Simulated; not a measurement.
Single-point calculation of GaP

System: GaP (2 atoms in the cell).
Method: DFT PBE, scalar-relativistic, plane waves, PAW, no spin polarisation.

The structure derives from a Materials Project entry. Figures and captions count atoms from 1; the log counts them from 0 in places.

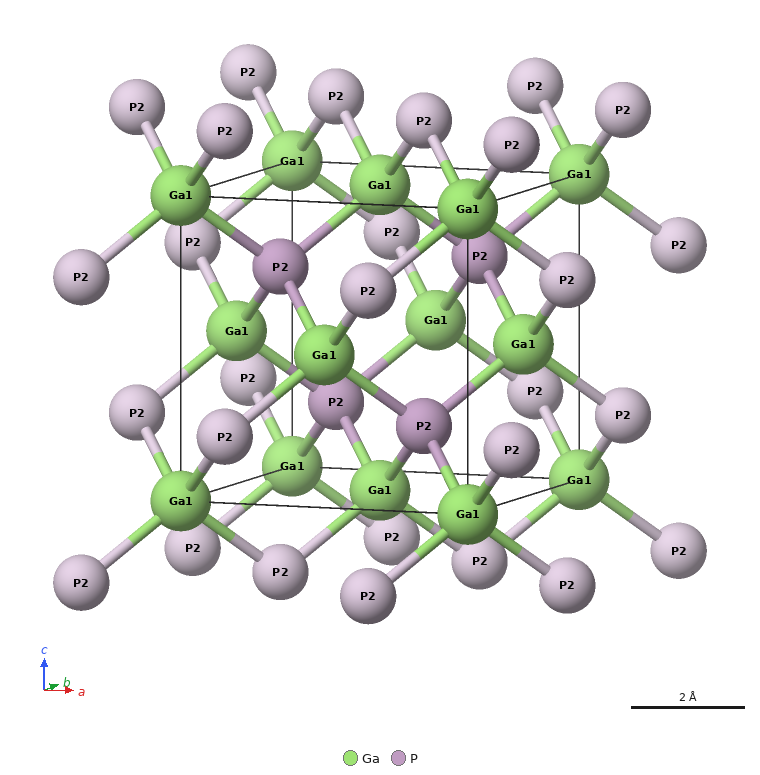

Figure 1. The structure (ball-and-stick view of the cell 4 times as large as that of the calculation, set on its symmetry axes, seen slightly off an axis; neighbours outside the cell are drawn fainter; atoms are numbered from 1 in the order of the input). An atom can appear more than once, as a periodic image. Near neighbours in the periodic cell (some may lie outside the picture): Ga has 4 P at 2.36 Å; P has 4 Ga at 2.36 Å.

**The input**
```yaml
crystal:
  lattice:
    - [0.0, 2.7258124945, 2.7258124945]
    - [2.7258124945, 0.0, 2.7258124945]
    - [2.7258124945, 2.7258124945, 0.0]
  atoms:
    - { symbol: Ga, position: [0.0, 0.0, 0.0] }
    - { symbol: P, position: [0.25, 0.25, 0.25] }
basis:
  ecutwfc: 420
kpoints:
  mp_grid: { grid: [6, 6, 6] }
hamiltonian:
  xc: pbe
scf:
  occupations: { method: gaussian, width: 0.1 }
output:
  forces: true
  stress: true
  eigenvalues: true
```

Launch command:
```bash
dft run input.yaml --threads 8 --pin off --max-ram 16384MiB --backend cpu --events-out ev --progress --plain --runs-dir out
```

**The program's output**
```
Engine: dft, x86_64-unknown-linux-gnu
Pseudopotentials: kind: paw
Pseudopotential: Ga, paw, valence charge 13, recommended cutoff 420 eV (normal), Ga.paw
Pseudopotential: P, paw, valence charge 5, recommended cutoff 420 eV (normal), P.paw
Functional definition: PBE
  parameter kappa = 0.804
  parameter beta = 0.06672455060314922
  exchange = pbe_x(kappa = kappa, mu = beta*pi^2/3)
  correlation = pbe_c(beta = beta)
Crystal: 2 atoms, lattice volume = 40.506 Å³
Basis set: ecut = 420 eV, 749 PW (Γ), exchange–correlation on 54×54×54 points (8 copies of the dense FFT grid, shifted against one another)
Bands: 13, of which v1, the nominal top of the filled ones, is band 9 counted from 1 (8 counted from 0)
Symmetry: 24 space group operations
Space group: F-43m (ITA 216), of the structure as read, at distance tolerance 3.4e-5 Å
k-points: 16 of 216 (time reversal used)
Non-local potential: Ga, projectors of the file, l = 0: 2, l = 1: 2, l = 2: 3, l = 3: 1
Non-local potential: P, projectors of the file, l = 0: 2, l = 1: 2, l = 2: 2
PAW form: soft (Blöchl's): semilocal exchange-correlation on the pseudo side does not see the compensation charge
PAW one-centre angular grid: Ga, 590 points (default); XC on 64 Gauss nodes
PAW one-centre angular grid: P, 110 points (default); XC on 64 Gauss nodes
Initial density: superposition of atomic densities (neutral atoms: chi_scale 0, normalization atom), corrected by the library's trained network
Initial wavefunctions: pseudopotential atomic-orbital guess
Functional: x = pbe(κ = 0.804, μ = 0.2195149727645171), c = pbe(β = 0.06672455060314922)
SCF iter   1: F=—  HF=-4539.535529 eV  |F-HF|=—  |Δ(HF+E_count)|=         —  Δρ=1.43e-3  dr2=8.90e-4  ethr=1.77e-3  ⟨swp⟩=6.0  Hψ=1337  notcnv=0
preconditioner: auto → none  [insulator: Δε(μ)=1.645 eV  Ē_g=15.508 eV  σ=0.100 eV  W_gap=1.00  n_scr=14 (ndim 8)  ℏωp=24.8 eV  f_vac=0.013  D(μ)=0.00/eV (n_scr^D=0)  ε∞_Penn≈3.5]
SCF iter   2: F=—  HF=-4539.534758 eV  |F-HF|=—  |Δ(HF+E_count)|=   7.72e-4  Δρ=1.24e-3  dr2=4.11e-4  ethr=4.94e-6  ⟨swp⟩=2.4  Hψ=496  notcnv=0
SCF iter   3: F=—  HF=-4539.534561 eV  |F-HF|=—  |Δ(HF+E_count)|=   1.97e-4  Δρ=4.66e-4  dr2=6.19e-5  ethr=2.29e-6  ⟨swp⟩=2.8  Hψ=350  notcnv=0
SCF iter   4: F=—  HF=-4539.534598 eV  |F-HF|=—  |Δ(HF+E_count)|=   3.76e-5  Δρ=1.78e-4  dr2=6.94e-6  ethr=3.44e-7  ⟨swp⟩=2.0  Hψ=352  notcnv=0
SCF iter   5: F=—  HF=-4539.534596 eV  |F-HF|=—  |Δ(HF+E_count)|=   2.73e-6  Δρ=4.20e-5  dr2=8.11e-7  ethr=3.85e-8  ⟨swp⟩=2.1  Hψ=357  notcnv=0
SCF iter   6: F=—  HF=-4539.534596 eV  |F-HF|=—  |Δ(HF+E_count)|=   3.28e-7  Δρ=2.78e-5  dr2=1.58e-7  ethr=4.51e-9  ⟨swp⟩=2.0  Hψ=272  notcnv=0
SCF iter   7: F=-4539.534596 eV  HF=-4539.534596 eV  |F-HF|=6.93e-9  |Δ(HF+E_count)|=   1.75e-8  Δρ=5.92e-6  dr2=6.31e-9  ethr=5.56e-10  ⟨swp⟩=6.2  Hψ=1027  notcnv=0
SCF 1 converged in 7 iterations: F = -4539.534596 eV  dr2 = 6.31e-9
  greatest PAW one-centre occupation: 0.994 electrons in one spin orbital (limit 2), on the Ga atom at site 0 (counted from 0), in its partial waves of l = 2
```

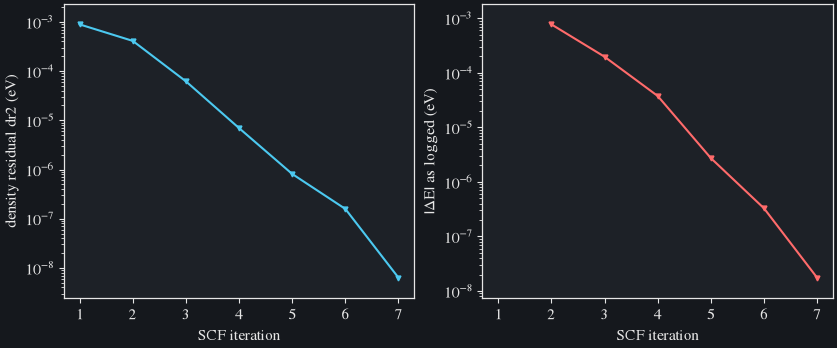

Figure 2. Convergence of the self-consistent field: density residual dr2 and size of the energy change against the SCF iteration. The residual falls at every step.

```
SCF converged after 7 iterations
Free energy (F): -4539.534596 eV
Harris-Foulkes:  -4539.534596 eV  (|F-HF|=6.93e-9)
Internal energy: -4539.534596 eV  (E = F + TS)
E sigma→0 (E₀):  -4539.534596 eV
Fermi energy:    7.910349 eV
--- Per-component energies (eV) ---
  E_band       = -58.290197
  E_kinetic    = 186.352761
  E_local      = -2200.964375  (includes V_loc(G=0)·N_el)
  E_nonlocal   = 458.870459
  E_hartree    = 1017.780508
  E_xc         = -130.778674
  E_vxc        = -119.030203  (∫ρ·V_xc dr)
  E_paw        = -2558.421104  (= ΣΔE_a)
  E_vpaw       = -419.075236  (= ΣTr[D̂ρ^β])
  E_aug_tail   = -0.000103  (compensation charges beyond the density's cutoff)
  E_ewald      = -1312.374068
  E_smearing   = -0.000000  (= −TS)
  E_closure    = 0.000000  (closes the sum)
  Σ components = -4539.534596   (vs F -4539.534596, Δ=0.00e0)
--- Forces (eV/Å), atoms counted from 1 ---
  atom   1  Ga     0.00000000    -0.00000000     0.00000000
  atom   2  P     -0.00000000     0.00000000    -0.00000000
  max |Σ_I F_I| component: 9.25e-17 eV/Å
--- Stress (GPa, compression-positive) ---
        2.476316       0.000000       0.000000
        0.000000       2.476316       0.000000
        0.000000       0.000000       2.476316
  P = ⅓ Tr σ = 2.4763 GPa (24.763 kbar)
--- Band table (eV; the first three rows and the last of 16) ---
  k-point 0: bands = ["-7.4530", "-7.4530", "-7.4530", "-7.3538", "-7.3538", "-5.4044", "7.0844", "7.0844", "7.0844", "8.9063", "10.9654", "10.9654", "10.9654"]
  k-point 1: bands = ["-7.4761", "-7.4452", "-7.4452", "-7.3537", "-7.3537", "-5.0484", "4.6973", "6.7135", "6.7135", "9.4942", "11.5133", "11.5133", "12.1069"]
  k-point 2: bands = ["-7.5167", "-7.4326", "-7.4326", "-7.3501", "-7.3501", "-4.1019", "1.8779", "6.1777", "6.1777", "8.9799", "11.8900", "11.8900", "14.6776"]
  k-point 15: bands = ["-7.5574", "-7.4071", "-7.3930", "-7.3741", "-7.3406", "-2.3715", "0.4785", "3.7106", "3.8231", "10.5601", "10.7282", "14.6276", "14.6509"]
```

**Results in brief**

```csv
quantity,value
outcome,converged
space group (tolerance 0.01 Å),F-43m (216)
electrons treated,18
free energy,−4539.5346 eV
Fermi energy,7.910 eV
gap on the k-point mesh,1.65 eV
pressure,2.48 GPa
largest force (length of the vector),under 0.001 eV/Å
hardware,"8 threads of Intel Xeon @ 2.50GHz (Skylake/Cascade Lake), 189 GiB of memory available, shared host"
wall time,0.95 s (CPU time 2.9 s)
peak memory,0.35 GiB
```
